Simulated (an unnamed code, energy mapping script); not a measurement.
## NiI2: exchange couplings from total energies

How strongly do the moments of NiI2 couple under PBE+U (6 eV)? The plan is to run several orders and fit a Heisenberg model.

Main program and level: unnamed code; PBE with U = 6 eV on Ni d, ortho-atomic projectors; plane waves, U on orthogonalised atomic orbitals unless named otherwise, collinear spin, no spin–orbit coupling.

The database entry behind the starting cell differs from later determinations by our own check (an axis about 0.9 % short against later determinations), so it need not match the best structure at ambient conditions.

## (1) The structure

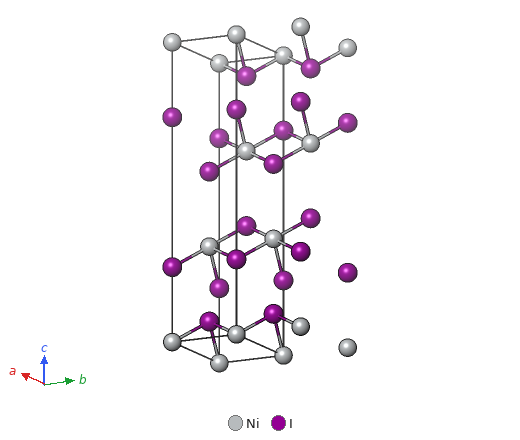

The cell as given, from a free direction (nickel light grey, iodine purple). 1×2×1 cells are drawn. This picture shows the conventional cell, with its axes. Bonds to atoms that aren't drawn are left out. Some periodic images of atoms are drawn too.

The U corrects the self-interaction that lets semilocal functionals spread d and f electrons too far. Its value here is typed, not computed.

## (2) Probe run

One run in the crystal's own cell, under PBE with U = 5.4 eV on Ni d, ortho-atomic projectors, shows which elements keep a moment. Transition or f elements with 0.3 μB or more enter the spin model; moments induced on other atoms do not.

Input file input.yaml:

```yaml
crystal:
  lattice:
    - [1.946, 1.123523624, 6.544666667]
    - [-1.946, 1.123523624, 6.544666667]
    - [0.0, -2.247047248, 6.544666667]
  atoms:
    - { symbol: Ni, position: [0.0, 0.0, 0.0], spin: 2.0 }
    - { symbol: I, position: [0.25, 0.25, 0.25] }
    - { symbol: I, position: [0.75, 0.75, 0.75] }
magnetization:
  spin_polarized: true
kpoints:
  mp_grid: { grid: [8, 8, 8] }
hamiltonian:
  xc: pbe
  hubbard:
    sites: [{ species: Ni, l: d, u_eff: 5.4 }]
    projectors: ortho-atomic
scf:
  occupations: { method: fermi_dirac, width: 0.05 }
output:
  eigenvalues: true
```

Command:

```console
$ dft run input.yaml --threads 4 --pin off --max-ram 8192MiB --backend cpu --events-out ev --progress --plain --runs-dir out
```

Numbers of over 12 decimals in the logs are rounded to 6 here.

Output:

```text
basis.fft_grid_basis auto: the FFT boxes are laid along the combinations [[1, 0, -1], [0, 1, -1], [0, 0, 1]] of the cell's own vectors, 3.892, 3.892 and 6.920 Å long. The dense box has 27×27×48 points. Along the cell's own vectors, as sized, it would have 48×48×48, 3.16 times as many. Of the 12 symmetry operations that the crystal satisfies within crystal.symmetry.tolerance (time reversal apart; of a slab, those that [...]
Engine: dft, aarch64-unknown-linux-gnu
Pseudopotentials: kind: paw
Pseudopotential: Ni, paw, valence charge 18, recommended cutoff 420 eV (normal), Ni.paw
Pseudopotential: I, paw, valence charge 17, recommended cutoff 420 eV (normal), I.paw
Functional definition: PBE
  parameter kappa = 0.804
  parameter beta = 0.066725
  exchange = pbe_x(kappa = kappa, mu = beta*pi^2/3)
  correlation = pbe_c(beta = beta)
Crystal: 3 atoms, lattice volume = 85.855 Å³
Basis set: ecut = 420 eV, 1713 PW (Γ), FFT grids on a1−a3, a2−a3, a3
Bands: 33, of which v1, the nominal top of the filled ones, is band 26 counted from 1 (25 counted from 0)
Symmetry: 12 space group operations
Space group: R-3m (ITA 166), of the structure as read, at distance tolerance 4.4e-5 Å
Magnetic group: BNS 166.97 (UNI 1327), of the structure as read, at distance tolerance 4.4e-5 Å
k-points: 65 of 512
Non-local potential: Ni, projectors of the file, l = 0: 3, l = 1: 2, l = 2: 3, l = 3: 1
Non-local potential: I, projectors of the file, l = 0: 2, l = 1: 2, l = 2: 2, l = 3: 2
PAW form: soft (Blöchl's): semilocal exchange-correlation on the pseudo side does not see the compensation charge
PAW one-centre angular grid: Ni, 590 points (default); XC on 64 Gauss nodes
PAW one-centre angular grid: I, 590 points (default); XC on 64 Gauss nodes
Initial density: superposition of atomic densities (chi_scale 0.1, normalization cell, long waves kept (reshape's long-wave potential 0.11 eV rms))
Starting moments: Σ|m| = 2 μB on 1 of 3 sites
Initial wavefunctions: pseudopotential atomic-orbital guess
Functional: x = pbe(κ = 0.804, μ = 0.219515), c = pbe(β = 0.066725)
SCF iter   1: F=—  HF=-20870.416391 eV  |F-HF|=—  |Δ(HF+E_count)|=         —  Δρ=2.05e-1 (↑2.77e-2 ↓2.05e-1)  dr2=4.90e1  dr2_m=6.70e0  M=0.305 μB ∫|m|=0.328 μB  β_m=0.30  ethr=3.10e-3  ⟨swp⟩=7.7  Hψ=19521  notcnv=0  defer=7
preconditioner: auto → Kerker (q_TF=auto, 2.510 Å⁻¹)  [metal: Δε(μ)=0.012 eV  Ē_g=11.737 eV  σ=0.050 eV  W_gap=0.06  n_scr=28 (ndim 8)  ℏωp=19.6 eV  f_vac=0.045  D(μ)=3.88/eV (n_scr^D=28)]
spin=Collinear: Kerker preconditioning applied to the charge; magnetization (m = ρ↑ − ρ↓) channel mixes plain (no charge-response kernel on spin).
[...]
SCF iter  20: F=—  HF=-20864.410119 eV  |F-HF|=—  |Δ(HF+E_count)|=   6.64e-7  Δρ=1.16e-5 (↑6.59e-6 ↓1.16e-5)  dr2=4.07e-7  dr2_m=1.06e-8  M=2.000 μB ∫|m|=2.048 μB  β_m=0.99  ethr=5.19e-9  ⟨swp⟩=2.0  Hψ=5411  notcnv=0  defer=165
SCF iter  21: F=-20864.410119 eV  HF=-20864.410119 eV  |F-HF|=1.75e-8  |Δ(HF+E_count)|=   2.37e-7  Δρ=4.05e-6 (↑2.64e-6 ↓4.05e-6)  dr2=5.29e-8  dr2_m=1.77e-9  M=2.000 μB ∫|m|=2.048 μB  ethr=1.92e-10  ⟨swp⟩=9.8  Hψ=19326  notcnv=0
SCF 1 converged in 21 iterations: F = -20864.410119 eV  dr2 = 5.29e-8
[...]
Symmetry: 6 space group operations
k-points: 90 of 512
[...]
Starting moments: Σ|m| = 2 μB on 1 of 3 sites; this step starts from the density that it was given
[...]
spin=Collinear: Resta preconditioning applied to the charge; magnetization (m = ρ↑ − ρ↓) channel mixes plain (no charge-response kernel on spin).
[...]
an SCF along what the orbitals of the run's state read of its open shells (or to have them read: on a GPU, or by another smearing), with 6 of the crystal's symmetry operations given up (90 k-points in place of 65), reached no lower state that the run goes on to. This is no proof of a minimum
SCF converged after 21 iterations
Magnetization: 2.0000 μB (27.0000 up, 25.0000 down)
Absolute magnetization: 2.0480 μB (∫|ρ↑−ρ↓|, with the PAW one-centre terms)
Spin contamination: 0.0035 ħ² per cell (⟨S²⟩ above its minimum at these occupations)
Per-site moments (μB) at R_I (Å): [(1.497306, 1.146591), (0.161898, 1.146591), (0.161898, 1.146591)]
Free energy (F): -20864.410119 eV
Harris-Foulkes:  -20864.410119 eV  (|F-HF|=1.75e-8)
Internal energy: -20864.410112 eV  (E = F + TS)
E sigma→0 (E₀):  -20864.410116 eV
Entropy (-TS):   -0.000008 eV (-0.003 meV/atom)
Fermi energy:    8.674360 eV
--- Per-component energies (eV) ---
  E_band       = -1173.497517
  E_kinetic    = 654.440146
  E_local      = -9004.984273  (includes V_loc(G=0)·N_el)
  E_nonlocal   = 460.990735
  E_hartree    = 4231.796421
  E_xc         = -338.094619
  E_vxc        = -362.738716  (∫ρ·V_xc dr)
  E_hubbard    = 1.171315  (on-site DFT+U / exact-exchange correction)
  E_vhub       = -20.673081  (the Hubbard potential's part of the band-sum identity)
  E_paw        = -11266.056267  (= ΣΔE_a)
  E_vpaw       = -1364.141848  (= ΣTr[D̂ρ^β])
  E_aug_tail   = 0.000497  (compensation charges beyond the density's cutoff)
  E_ewald      = -5603.674067
  E_smearing   = -0.000008  (= −TS)
  E_closure    = 0.000000  (closes the sum)
  Σ components = -20864.410119   (vs F -20864.410119, Δ=0.00e0)
--- Band table (eV; the first three rows and the last of 130) ---
  k-point 0 ↑: bands = [... 22 lower, 7.7459, 7.9171, 7.9171, 8.0506, 8.0506, 11.8864, 12.9707, 14.7641, ... 3 higher]
  k-point 1 ↑: bands = [... 22 lower, 6.9647, 7.3063, 7.6482, 7.7999, 7.9832, 12.5345, 13.5871, 14.3895, ... 3 higher]
  k-point 2 ↑: bands = [... 22 lower, 5.5509, 6.0436, 7.1383, 7.6001, 7.7661, 12.3498, 13.9429, 15.1085, ... 3 higher]
  k-point 64 ↓: bands = [... 22 lower, 6.9135, 7.8921, 7.8921, 9.8570, 9.8570, 13.3648, 13.4988, 15.1829, ... 3 higher]
Occupation matrices written to <dir>
```

The job ended after 32 s (4 threads of Arm Neoverse V1, shared host; peak memory 1.4 GiB; 2 min of CPU time).

The column dr2 measures how far the density is from self-consistency, as an energy; F and HF (Harris–Foulkes) agree once it is small.

Spin moment in the sphere by atom:

```
atom  spin moment in the sphere (μB)
 Ni1                            1.50
  I2                            0.16
  I3                            0.16
```

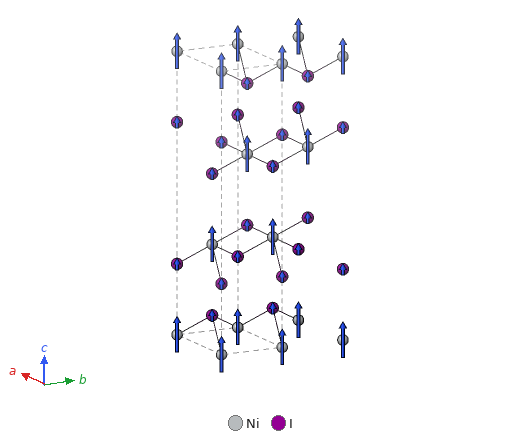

Spin moment in the sphere as arrows, the longest 1.50 μB. Up and down stand for the sign. Arrows give size and sign along the axis of quantisation, drawn up and down the page. Each arrow also spans its atom, so small moments look longer than they are. Bonds to atoms that aren't drawn are left out. 1×2×1 conventional cells are drawn. Some periodic images of atoms are drawn too.

The run ends ferromagnetic; Ni carries the moments.

## (3) One set of occupation matrices for all orders

A corrected shell can settle in several orbital fillings. One parallel run, with an occupation width a fifth wider than the orders use, therefore is to supply the occupation matrices. All orders start from them.

Edit input.yaml of step 2 so:

```diff
@@ -16,6 +16,6 @@
   hubbard:
-    sites: [{ species: Ni, l: d, u_eff: 5.4 }]
+    sites: [{ species: Ni, l: d, u_eff: 6.0 }]
     projectors: ortho-atomic
 scf:
-  occupations: { method: fermi_dirac, width: 0.05 }
+  occupations: { method: fermi_dirac, width: 0.06 }
 output:
```

Output:

```text
[...]
Crystal: 3 atoms, lattice volume = 85.855 Å³
Basis set: ecut = 420 eV, 1713 PW (Γ), FFT grids on a1−a3, a2−a3, a3
Bands: 33, of which v1, the nominal top of the filled ones, is band 26 counted from 1 (25 counted from 0)
Symmetry: 12 space group operations
[...]
k-points: 65 of 512
[...]
Starting moments: Σ|m| = 2 μB on 1 of 3 sites
[...]
SCF iter   1: F=—  HF=-20870.177288 eV  |F-HF|=—  |Δ(HF+E_count)|=         —  Δρ=2.05e-1 (↑2.77e-2 ↓2.05e-1)  dr2=4.90e1  dr2_m=6.71e0  M=0.298 μB ∫|m|=0.322 μB  β_m=0.30  ethr=3.10e-3  ⟨swp⟩=7.7  Hψ=19515  notcnv=0  defer=10
[...]
SCF iter  22: F=-20864.282658 eV  HF=-20864.282658 eV  |F-HF|=8.90e-9  |Δ(HF+E_count)|=   7.99e-8  Δρ=1.36e-6 (↑1.36e-6 ↓1.31e-6)  dr2=6.02e-9  dr2_m=8.01e-11  M=2.000 μB ∫|m|=2.046 μB  ethr=9.35e-11  ⟨swp⟩=1.9  Hψ=13024  notcnv=0
SCF 1 converged in 22 iterations: F = -20864.282658 eV  dr2 = 6.02e-9
[...]
Symmetry: 6 space group operations
k-points: 90 of 512
[...]
SCF 2 converged in 4 iterations: F = -20864.282658 eV  dr2 = 6.94e-10
[...]
SCF converged after 22 iterations
an eigenvalue changed by more than its tolerance at an iteration that met the thresholds in force, so the SCF went on 1 time: the last check found none over its tolerance
Magnetization: 2.0000 μB (27.0000 up, 25.0000 down)
Absolute magnetization: 2.0454 μB (∫|ρ↑−ρ↓|, with the PAW one-centre terms)
[...]
Per-site moments (μB) at R_I (Å): [(1.528308, 1.146591), (0.151576, 1.146591), (0.151576, 1.146591)]
Free energy (F): -20864.282658 eV
[...]
Internal energy: -20864.282639 eV  (E = F + TS)
E sigma→0 (E₀):  -20864.282648 eV
Entropy (-TS):   -0.000019 eV (-0.006 meV/atom)
Fermi energy:    8.721980 eV
[...]
--- Band table (eV; the first three rows and the last of 130) ---
  k-point 0 ↑: bands = [... 22 lower, 7.7623, 7.9321, 7.9321, 8.0422, 8.0422, 11.8730, 12.9670, 14.7450, ... 3 higher]
  k-point 1 ↑: bands = [... 22 lower, 6.9642, 7.3095, 7.6516, 7.8047, 7.9838, 12.5199, 13.5818, 14.3792, ... 3 higher]
  k-point 2 ↑: bands = [... 22 lower, 5.5297, 6.0355, 7.1396, 7.6002, 7.7644, 12.3278, 13.9393, 15.1024, ... 3 higher]
  k-point 64 ↓: bands = [... 22 lower, 6.9696, 7.8971, 7.8971, 9.9279, 9.9279, 13.3563, 13.4812, 15.1617, ... 3 higher]
Occupation matrices written to <dir>
```

The job ended after 31 s (4 threads; peak memory 1.4 GiB).

This step gave:

| Item | Value |
| --- | --- |
| final state | ferromagnetic |
| electrons in the corrected shells | 8.496 e |
| largest moment | 1.528 μB |

## (4) Order 1: parallel, cell A of 6 atoms

The parallel order is the zero of energy for this cell and mesh.

Input file input.yaml:

```yaml
crystal:
  lattice:
    - [-1.946, 3.370570872, 0.0]
    - [-5.838, -3.370570872, 0.0]
    - [1.946, 1.123523624, 6.544666667]
  atoms:
    - { symbol: Ni, position: [0.5, 0.5, 0.0], spin: 2.0 }
    - { symbol: Ni, position: [0.0, 0.0, 0.0], spin: 2.0 }
    - { symbol: I, position: [0.5, 0.75, 0.75] }
    - { symbol: I, position: [0.0, 0.25, 0.75] }
    - { symbol: I, position: [0.5, 0.25, 0.25] }
    - { symbol: I, position: [0.0, 0.75, 0.25] }
magnetization:
  spin_polarized: true
kpoints:
  mp_grid: { grid: [7, 4, 4] }
hamiltonian:
  xc: pbe
  hubbard:
    sites:
      - { species: Ni, l: d, u_eff: 6.0 }
      - { site: 0, l: d, u_eff: 6.0, starting_ns: [{ spin: up, occupation_matrix: ni1_major }, { spin: down, occupation_matrix: ni1_minor }] }
      - { site: 1, l: d, u_eff: 6.0, starting_ns: [{ spin: up, occupation_matrix: ni1_major }, { spin: down, occupation_matrix: ni1_minor }] }
    projectors: ortho-atomic
    occupation_matrices:
      ni1_major:
        matrix:
          - [0.997, 0.0, 0.0, 0.0, 0.0]
          - [0.0, 0.998, 0.0, 0.0, 0.0]
          - [0.0, 0.0, 0.998, 0.0, 0.0]
          - [0.0, 0.0, 0.0, 0.997, 0.0]
          - [0.0, 0.0, 0.0, 0.0, 0.997]
      ni1_minor:
        matrix:
          - [0.995, 0.0, 0.0, 0.0, 0.0]
          - [0.0, 0.493, 0.0, 0.0, 0.34]
          - [0.0, 0.0, 0.493, 0.34, 0.0]
          - [0.0, 0.0, 0.34, 0.764, 0.0]
          - [0.0, 0.34, 0.0, 0.0, 0.764]
scf:
  occupations: { method: fermi_dirac, width: 0.05 }
output:
  eigenvalues: true
  write_density: true
  write_potential: true
  elf: true
  volumetric_format: npy
```

Output:

```text
[...]
Crystal: 6 atoms, lattice volume = 171.709 Å³
Basis set: ecut = 420 eV, 3375 PW (Γ)
Bands: 65, of which v1, the nominal top of the filled ones, is band 52 counted from 1 (51 counted from 0)
Symmetry: 8 space group operations
[...]
k-points: 40 of 112
[...]
Starting moments: Σ|m| = 4 μB on 2 of 6 sites
[...]
SCF iter   1: F=—  HF=-41738.862407 eV  |F-HF|=—  |Δ(HF+E_count)|=         —  Δρ=1.98e-1 (↑2.73e-2 ↓1.98e-1)  dr2=9.33e1  dr2_m=1.24e1  M=0.840 μB ∫|m|=0.876 μB  β_m=0.30  ethr=3.10e-3  ⟨swp⟩=7.4  Hψ=21012  notcnv=0  defer=50
[...]
SCF iter  16: F=-41728.565156 eV  HF=-41728.565156 eV  |F-HF|=2.27e-8  |Δ(HF+E_count)|=   6.71e-9  Δρ=4.15e-6 (↑5.40e-7 ↓4.15e-6)  dr2=3.77e-8  dr2_m=5.43e-9  M=4.000 μB ∫|m|=4.092 μB  ethr=9.62e-11  ⟨swp⟩=3.6  Hψ=14058  notcnv=0
SCF 1 converged in 16 iterations: F = -41728.565156 eV  dr2 = 3.77e-8
[...]
SCF converged after 16 iterations
Magnetization: 4.0000 μB (54.0000 up, 50.0000 down)
Absolute magnetization: 4.0913 μB (∫|ρ↑−ρ↓|, with the PAW one-centre terms)
[...]
Per-site moments (μB) at R_I (Å): [(1.528257, 1.146591), (1.528257, 1.146591), (0.151626, 1.146591), (0.151626, 1.146591), (0.151626, 1.146591), (0.151626, 1.146591)]
Free energy (F): -41728.565156 eV
[...]
Internal energy: -41728.565151 eV  (E = F + TS)
E sigma→0 (E₀):  -41728.565154 eV
Entropy (-TS):   -0.000005 eV (-0.001 meV/atom)
Fermi energy:    8.715544 eV
[...]
--- Specified on-site occupations, and those of the state reported ---
  electrons in the specified blocks: 16.9920 specified, 16.9917 found
  site 1 (l=d) ↓: largest change of an orbital's occupation 0.0004; electrons 3.5090 specified, 3.5085 found; spectral distance 0.0005
[...]
site 0 (l=d) ↑: largest change of an orbital's occupation 0.0004; electrons 4.9870 specified, 4.9873 found; spectral distance 0.0003
[...]
--- Band table (eV; the first three rows and the last of 80) ---
  k-point 0 ↑: bands = [... 48 lower, 7.8787, 7.9234, 7.9320, 7.9321, 8.0421, 8.0422, 10.4352, 11.8731, ... 9 higher]
  k-point 1 ↑: bands = [... 48 lower, 7.2856, 7.7170, 7.8018, 7.8019, 8.1678, 8.1679, 10.9486, 12.6451, ... 9 higher]
  k-point 2 ↑: bands = [... 48 lower, 6.5965, 7.4710, 7.7300, 7.7301, 8.2350, 8.2352, 11.5304, 13.1054, ... 9 higher]
  k-point 39 ↓: bands = [... 48 lower, 6.8657, 6.8657, 9.8206, 9.8206, 9.9282, 9.9282, 10.8473, 10.8473, ... 9 higher]
Occupation matrices written to <dir>
```

Wall time 28 s (4 threads); peak memory 1 GiB.

Spin moment in the sphere by atom:

```
atom  spin moment in the sphere (μB)
 Ni1                            1.53
 Ni2                            1.53
  I3                            0.15
  I4                            0.15
  I5                            0.15
  I6                            0.15
```

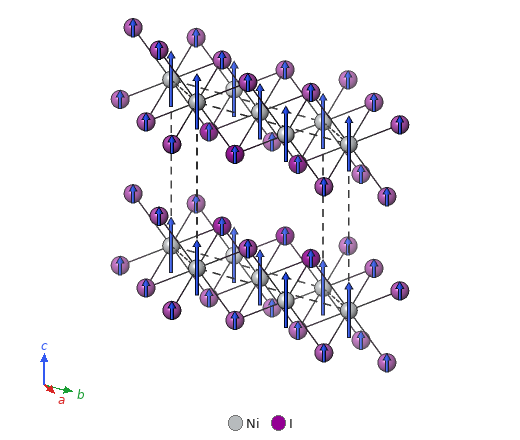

Spin moment in the sphere as arrows, the longest 1.53 μB. Up and down stand for the sign. Arrows give size and sign along the axis of quantisation, drawn up and down the page. Each arrow also spans its atom, so small moments look longer than they are. Some periodic images of atoms are drawn too.

The run ends ferromagnetic.

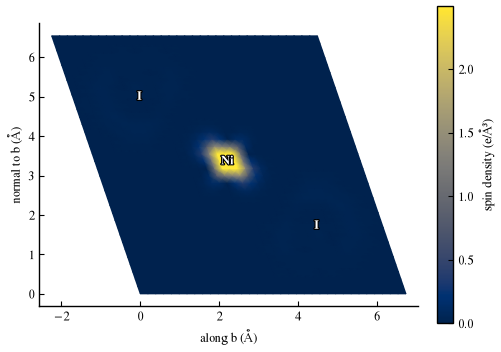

Spin density in the bc plane at fractional x = 0.000, with atoms of Ni and I within 0.2 Å of it. The map starts off the cell's origin, so that atoms lie inside it.

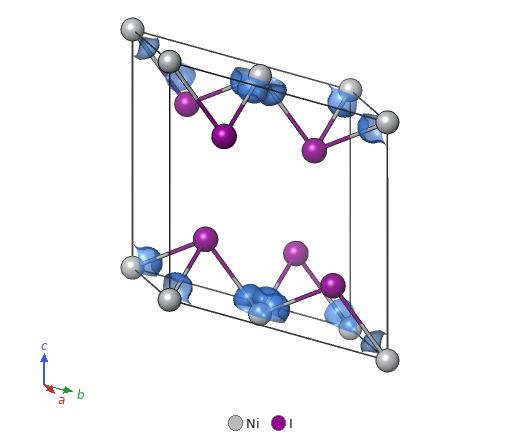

Surface of spin density = 0.081 e/Å³, which holds about 70 % of the integral of its size.

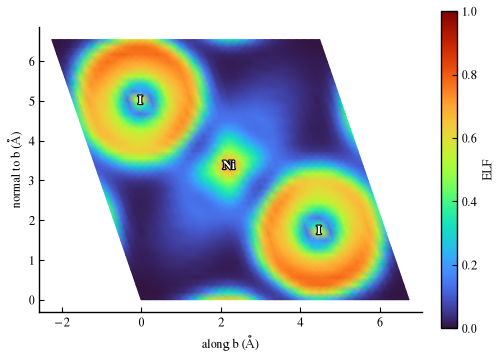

ELF in the bc plane at fractional x = 0.000, with atoms of Ni and I within 0.2 Å of it. It is the smooth field of the valence electrons, not physical close to the nuclei. The map starts off the cell's origin, so that atoms lie inside it.

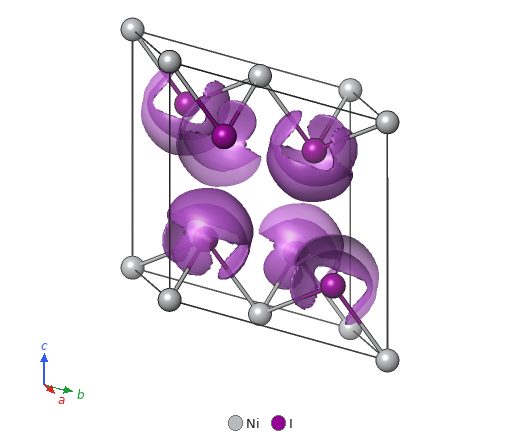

Surface of ELF = 0.71.

(Continued in part 2 of 3.)

[Logs and program files are shortened in this print: banners, set-up blocks, solver, clock and traceback lines can be left out without a mark of their own.]

[Logs are printed without paths, hosts, clocks, repeated set-up lines and the standing remarks that a program may print on its own settings, such as how far it seeks lower states.]

[Hosts, paths, dates, database ids (printed as entryN), source tags and the programs' standing remarks are cut or masked in the printed files.]

[Where a cell is said to come from a database of computed structures, the database is the Materials Project.]
